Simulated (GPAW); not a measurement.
**CrTe: which magnetic order is lowest**

Aim: find out whether CrTe carries moments, and which collinear order costs least.

Main program and level: GPAW 26.7.0; PBE with U = 3.5 eV on Cr d; plane waves with GPAW's PAW setups, scalar-relativistic.

The experiments to compare with:

For CrTe, NiAs-type hexagonal (bulk CrTe grown from CrCl3 and Te, 2 K), “Strong intrinsic room-temperature ferromagnetism in freestanding non-van der Waals ultrathin 2D crystals” (2021, pmc:8478980) gives, by vibrating sample magnetometry: moment (saturation moment per Cr, bulk) about 2.3 μB [saturation magnetization of bulk powder-grown sample converted to moment per Cr].

Most raw output is cut from this account.

**1. The structure**

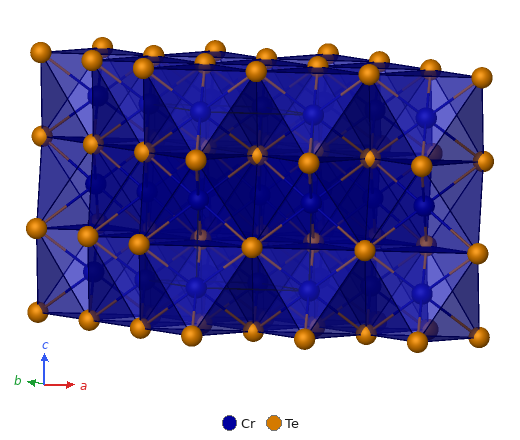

The starting structure, seen slightly off an axis (chromium blue, tellurium orange). 2×2×1 cells are drawn. Some periodic images of atoms are drawn too.

**2. Order 1, typed as ferro ++**

Parallel moments need no larger cell; this start tests for a ferromagnetic state only. A Hubbard term is added for the open shell, at a value in common use.

order1.py reads:

```python
import json
import numpy as np
from ase import Atoms
from ase.parallel import paropen, parprint
from gpaw import GPAW

atoms = Atoms(['Cr', 'Cr', 'Te', 'Te'],
    cell=[[3.981, 0.0, 0.0],
         [-1.9905, 3.44764713, 0.0],
         [0.0, 0.0, 6.211]],
    scaled_positions=[[0.0, 0.0, 0.0],
         [0.0, 0.0, 0.5],
         [0.33333333, 0.66666667, 0.25],
         [0.66666667, 0.33333333, 0.75]],
    pbc=True,
    magmoms=[3.0, 3.0, 0.0, 0.0])
atoms.calc = GPAW(mode={'name': 'pw', 'ecut': 550},
    xc='PBE',
    kpts={'size': (8, 8, 4), 'gamma': True},
    occupations={'name': 'fermi-dirac', 'width': 0.05},
    convergence={'density': 1e-05, 'energy': 1e-05},
    maxiter=200,
    setups={'Cr': ':d,3.5'},
    symmetry={'tolerance': 1e-4},
    txt='order1.txt')
e = atoms.get_potential_energy(force_consistent=True)
res = {'free_energy': e, 'energy_sigma0': atoms.get_potential_energy(), 'fermi_energy': atoms.calc.get_fermi_level()}
res['moments'] = atoms.get_magnetic_moments().tolist()
res['total'] = atoms.get_magnetic_moment()
parprint('site moments (muB):', np.round(res['moments'], 3))
parprint(f"total moment: {res['total']:.3f} muB")
parprint(f'free energy: {e:.6f} eV')
atoms.calc.write('order1.gpw')
with paropen('results.json', 'w') as f:
    json.dump(res, f)
```

Launch:

```
$ OMP_NUM_THREADS=1 mpirun -n 4 gpaw python order1.py > order1.log
```

Wall time 21 s (4 MPI ranks of Intel Xeon Platinum 8488C (Sapphire Rapids), shared host); peak memory 0.88 GiB.

Spin moment in the augmentation sphere by atom:

| atom | spin moment in the augmentation sphere (μB) |
| --- | --- |
| Cr1 | 3.73 |
| Cr2 | 3.73 |
| Te3 | -0.18 |
| Te4 | -0.18 |

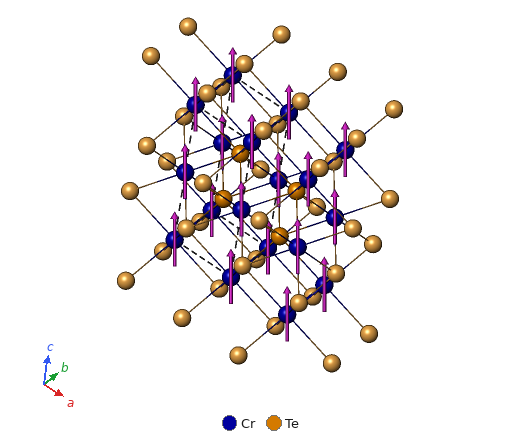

Spin moment in the augmentation sphere as arrows, the longest 3.73 μB. Up and down stand for the sign. Arrows give size and sign along the axis of quantisation, drawn up and down the page. 2×1×1 cells are drawn. Some periodic images of atoms are drawn too.

Numbers from this step:

- magnetization: 8.000 μB
- final state: ferromagnetic

After 14 cycles the largest moment stands at 3.73 μB.

**3. Run 2 (antiferro +-)**

An opposed order shows whether the pairs that it reverses prefer unlike signs.

order2.py is the script of step 2 with these lines changed:

```diff
@@ -15,3 +15,3 @@
     pbc=True,
-    magmoms=[3.0, 3.0, 0.0, 0.0])
+    magmoms=[3.0, -3.0, 0.0, 0.0])
 atoms.calc = GPAW(mode={'name': 'pw', 'ecut': 550},
@@ -24,3 +24,3 @@
     symmetry={'tolerance': 1e-4},
-    txt='order1.txt')
+    txt='order2.txt')
 e = atoms.get_potential_energy(force_consistent=True)
@@ -32,3 +32,3 @@
 parprint(f'free energy: {e:.6f} eV')
-atoms.calc.write('order1.gpw')
+atoms.calc.write('order2.gpw')
 with paropen('results.json', 'w') as f:
```

Launch:

```
$ OMP_NUM_THREADS=1 mpirun -n 4 gpaw python order2.py > order2.log
```

It took 21 s on 4 MPI ranks; peak memory 0.87 GiB; 82 s of CPU time.

Spin moment in the augmentation sphere by atom:

| atom | spin moment in the augmentation sphere (μB) |
| --- | --- |
| Cr1 | 3.67 |
| Cr2 | -3.67 |
| Te3 | 0.00 |
| Te4 | 0.00 |

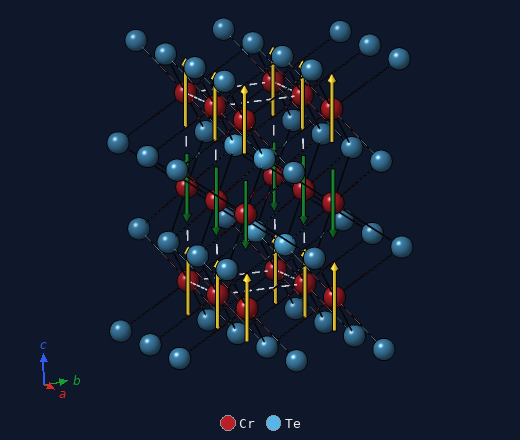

Spin moment in the augmentation sphere as arrows, the longest 3.67 μB. Up and down stand for the sign. Arrows give size and sign along the axis of quantisation, drawn up and down the page. The two directions have two colours. 2×1×1 cells are drawn. Some periodic images of atoms are drawn too.

Numbers from this step:

```yaml
magnetization: 0 μB
final_state: antiferromagnetic
```

It lies 251 meV a seeded atom over the first start, and its largest moment is 3.67 μB against 3.73 μB.

**4. Run 3 (antiferro q=(0,0,1/2) +-+-)**

Another pattern of signs weighs the neighbour shells otherwise.

This order needs a doubled cell of 8 atoms. Its mesh is chosen so that both cells sample the same points.

order3.py reads:

```python
import json
import numpy as np
from ase import Atoms
from ase.parallel import paropen, parprint
from gpaw import GPAW

atoms = Atoms(['Cr', 'Cr', 'Cr', 'Cr', 'Te', 'Te', 'Te', 'Te'],
    cell=[[3.981, 0.0, 0.0],
         [-1.9905, 3.44764713, 0.0],
         [0.0, 0.0, 12.422]],
    scaled_positions=[[0.0, 0.0, 0.0],
         [0.0, 0.0, 0.5],
         [0.0, 0.0, 0.25],
         [0.0, 0.0, 0.75],
         [0.33333333, 0.66666667, 0.125],
         [0.33333333, 0.66666667, 0.625],
         [0.66666667, 0.33333333, 0.375],
         [0.66666667, 0.33333333, 0.875]],
    pbc=True,
    magmoms=[3.0, -3.0, 3.0, -3.0, 0.0, 0.0, 0.0, 0.0])
atoms.calc = GPAW(mode={'name': 'pw', 'ecut': 550},
    xc='PBE',
    kpts={'size': (8, 8, 2), 'gamma': True},
    occupations={'name': 'fermi-dirac', 'width': 0.05},
    convergence={'density': 1e-05, 'energy': 1e-05},
    maxiter=200,
    setups={'Cr': ':d,3.5'},
    symmetry={'tolerance': 1e-4},
    txt='order3.txt')
e = atoms.get_potential_energy(force_consistent=True)
res = {'free_energy': e, 'energy_sigma0': atoms.get_potential_energy(), 'fermi_energy': atoms.calc.get_fermi_level()}
res['moments'] = atoms.get_magnetic_moments().tolist()
res['total'] = atoms.get_magnetic_moment()
parprint('site moments (muB):', np.round(res['moments'], 3))
parprint(f"total moment: {res['total']:.3f} muB")
parprint(f'free energy: {e:.6f} eV')
atoms.calc.write('order3.gpw')
with paropen('results.json', 'w') as f:
    json.dump(res, f)
```

Launch:

```
$ OMP_NUM_THREADS=1 mpirun -n 4 gpaw python order3.py > order3.log
```

The job ended after 45 s (4 MPI ranks; peak memory 1.2 GiB; 3 min of CPU time).

Spin moment in the augmentation sphere by atom:

| atom | spin moment in the augmentation sphere (μB) |
| --- | --- |
| Cr1 | 3.70 |
| Cr2 | -3.70 |
| Cr3 | 3.70 |
| Cr4 | -3.70 |
| Te5 | -0.17 |
| Te6 | 0.17 |
| Te7 | 0.00 |
| Te8 | 0.00 |

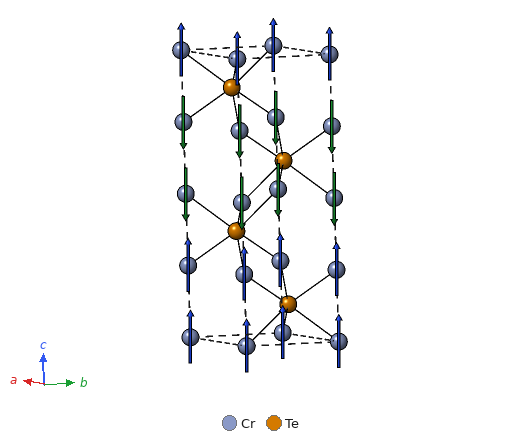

Spin moment in the augmentation sphere as arrows, the longest 3.70 μB. Up and down stand for the sign. Arrows give size and sign along the axis of quantisation, drawn up and down the page. The two directions have two colours. Bonds to atoms that aren't drawn are left out. Some periodic images of atoms are drawn too.

This step gave:

```
magnetization : 0 μB
final state   : antiferromagnetic
```

It lies 121 meV a seeded atom over the first start, and its largest moment is 3.70 μB against 3.73 μB.

**5. Run 4 (antiferro q=(0,1/2,0) +--+)**

This order needs a doubled cell of 8 atoms. Its mesh is chosen so that both cells sample the same points.

order4.py reads:

```python
import json
import numpy as np
from ase import Atoms
from ase.parallel import paropen, parprint
from gpaw import GPAW

atoms = Atoms(['Cr', 'Cr', 'Cr', 'Cr', 'Te', 'Te', 'Te', 'Te'],
    cell=[[3.981, 0.0, 0.0],
         [-3.981, 6.89529426, 0.0],
         [0.0, 0.0, 6.211]],
    scaled_positions=[[0.0, 0.0, 0.0],
         [0.0, 0.5, 0.0],
         [0.0, 0.0, 0.5],
         [0.0, 0.5, 0.5],
         [0.33333333, 0.33333333, 0.25],
         [0.33333333, 0.83333333, 0.25],
         [0.66666667, 0.16666667, 0.75],
         [0.66666667, 0.66666667, 0.75]],
    pbc=True,
    magmoms=[3.0, -3.0, -3.0, 3.0, 0.0, 0.0, 0.0, 0.0])
atoms.calc = GPAW(mode={'name': 'pw', 'ecut': 550},
    xc='PBE',
    kpts={'size': (8, 4, 4), 'gamma': True},
    occupations={'name': 'fermi-dirac', 'width': 0.05},
    convergence={'density': 1e-05, 'energy': 1e-05},
    maxiter=200,
    setups={'Cr': ':d,3.5'},
    symmetry={'tolerance': 1e-4},
    txt='order4.txt')
e = atoms.get_potential_energy(force_consistent=True)
res = {'free_energy': e, 'energy_sigma0': atoms.get_potential_energy(), 'fermi_energy': atoms.calc.get_fermi_level()}
res['moments'] = atoms.get_magnetic_moments().tolist()
res['total'] = atoms.get_magnetic_moment()
parprint('site moments (muB):', np.round(res['moments'], 3))
parprint(f"total moment: {res['total']:.3f} muB")
parprint(f'free energy: {e:.6f} eV')
atoms.calc.write('order4.gpw')
with paropen('results.json', 'w') as f:
    json.dump(res, f)
```

Launch:

```
$ OMP_NUM_THREADS=1 mpirun -n 4 gpaw python order4.py > order4.log
```

Elapsed: 5.5 min, on 4 MPI ranks; peak memory 1.5 GiB; 22 min of CPU time.

Numbers from this step:

```yaml
magnetization: 0 μB
final_state: antiferromagnetic
largest_moment: 3.682 μB
```

It lies 123 meV a seeded atom over the first start, and its largest moment is 3.68 μB against 3.73 μB.

**6. Order 5, typed as antiferro q=(0,1/2,0) +-+-**

Reversing part of the moments tests the sign of the couplings between them.

The cell is doubled to 8 atoms to hold this order. Its mesh is chosen so that both cells sample the same points.

order5.py is the script of step 5 with these lines changed:

```diff
@@ -19,3 +19,3 @@
     pbc=True,
-    magmoms=[3.0, -3.0, -3.0, 3.0, 0.0, 0.0, 0.0, 0.0])
+    magmoms=[3.0, -3.0, 3.0, -3.0, 0.0, 0.0, 0.0, 0.0])
 atoms.calc = GPAW(mode={'name': 'pw', 'ecut': 550},
@@ -28,3 +28,3 @@
     symmetry={'tolerance': 1e-4},
-    txt='order4.txt')
+    txt='order5.txt')
 e = atoms.get_potential_energy(force_consistent=True)
@@ -36,3 +36,3 @@
 parprint(f'free energy: {e:.6f} eV')
-atoms.calc.write('order4.gpw')
+atoms.calc.write('order5.gpw')
 with paropen('results.json', 'w') as f:
```

Launch:

```
$ OMP_NUM_THREADS=1 mpirun -n 4 gpaw python order5.py > order5.log
```

Elapsed: 4.7 min, on 4 MPI ranks; peak memory 1.5 GiB; 19 min of CPU time.

Read from the output:

- magnetization: 0 μB
- final state: antiferromagnetic
- largest moment: 3.638 μB

It lies 169 meV a seeded atom over the first start, and its largest moment is 3.64 μB against 3.73 μB.

**7. Order 6, typed as no spin polarisation**

A run without seeds gives the energy of the state without moments.

nospin.py reads:

```python
import json
import numpy as np
from ase import Atoms
from ase.parallel import paropen, parprint
from gpaw import GPAW

atoms = Atoms(['Cr', 'Cr', 'Te', 'Te'],
    cell=[[3.981, 0.0, 0.0],
         [-1.9905, 3.44764713, 0.0],
         [0.0, 0.0, 6.211]],
    scaled_positions=[[0.0, 0.0, 0.0],
         [0.0, 0.0, 0.5],
         [0.33333333, 0.66666667, 0.25],
         [0.66666667, 0.33333333, 0.75]],
    pbc=True)
atoms.calc = GPAW(mode={'name': 'pw', 'ecut': 550},
    xc='PBE',
    kpts={'size': (8, 8, 4), 'gamma': True},
    occupations={'name': 'fermi-dirac', 'width': 0.05},
    convergence={'density': 1e-05, 'energy': 1e-05},
    maxiter=200,
    setups={'Cr': ':d,3.5'},
    symmetry={'tolerance': 1e-4},
    txt='nospin.txt')
e = atoms.get_potential_energy(force_consistent=True)
res = {'free_energy': e, 'energy_sigma0': atoms.get_potential_energy(), 'fermi_energy': atoms.calc.get_fermi_level()}
parprint(f'free energy: {e:.6f} eV')
atoms.calc.write('nospin.gpw')
with paropen('results.json', 'w') as f:
    json.dump(res, f)
```

Launch:

```
$ OMP_NUM_THREADS=1 mpirun -n 4 gpaw python nospin.py > nospin.log
```

Elapsed: 16 s, on 4 MPI ranks; peak memory 0.76 GiB; 64 s of CPU time.

Read from the output:

| Property | Result |
| --- | --- |
| final state | non-magnetic (no spin polarisation) |

It lies 2748 meV a seeded atom over the first start.

**8. Ranking**

These are free energies at a smearing of 0.05 eV, so its entropy term is in the differences. They are divided by the number of seeded atoms, so that cells of unlike size compare. Wavevectors q in the names are fractions of the reciprocal vectors of the first run's cell.

Orders:

| start | final state | typed order kept | energy over the lowest (meV a seeded atom) | largest site moment (μB) | net moment (μB a primitive cell) | mesh matched | CPU time (s) |
| --- | --- | --- | --- | --- | --- | --- | --- |
| ferro ++ | ferromagnetic | yes | 0 | 3.727 | 8 | yes | 83.19 |
| antiferro +- | antiferromagnetic | yes | 251.5 | 3.671 | 0 | yes | 81.81 |
| antiferro q=(0,0,1/2) +-+- | antiferromagnetic | yes | 121 | 3.698 | 0 | yes | 178 |
| antiferro q=(0,1/2,0) +--+ | antiferromagnetic | yes | 122.9 | 3.682 | 0 | yes | 1322 |
| antiferro q=(0,1/2,0) +-+- | antiferromagnetic | yes | 169 | 3.638 | 0 | yes | 1124 |
| no spin polarisation | non-magnetic | - | 2748 | 0 | 0 | yes | 63.7 |

**9. Results**

| Item | Value |
| --- | --- |
| lowest state found | ferromagnetic (typed ferro ++) |
| largest site moment | 3.73 μB |
| next state | antiferromagnetic, 121 meV a seeded atom higher |
| run without spin seeds, over the lowest | 2748 meV a seeded atom |

What this shows: The lowest state found is ferromagnetic, reached from the start ferro ++, with moments up to 3.73 μB. The next state costs 121 meV a seeded atom. This is the lowest of 6 finished starts, no proof of the ground state. A measured saturation moment is set beside the cell's net spin moment, without the orbital part, divided by the number of magnetic atoms.

Calculation against experiment:

| quantity | measured | PBE with U = 3.5 eV on Cr d |
| --- | --- | --- |
| moment (Cr) (μB) | 2.3 | 4.00 (+73.9 %) |

Measured values from pmc:8478980 (2021).

How well it matches: The moment is off by +73.9 %. No cell relaxation is part of this session.

[Logs and program files are shortened in this print: banners, set-up blocks, solver, clock and traceback lines can be left out without a mark of their own.]

[Logs are printed without paths, hosts, clocks, repeated set-up lines and the standing remarks that a program may print on its own settings, such as how far it seeks lower states.]

[Hosts, paths, dates, database ids (printed as entryN), source tags and the programs' standing remarks are cut or masked in the printed files.]

[Where a cell is said to come from a database of computed structures, the database is the Materials Project.]
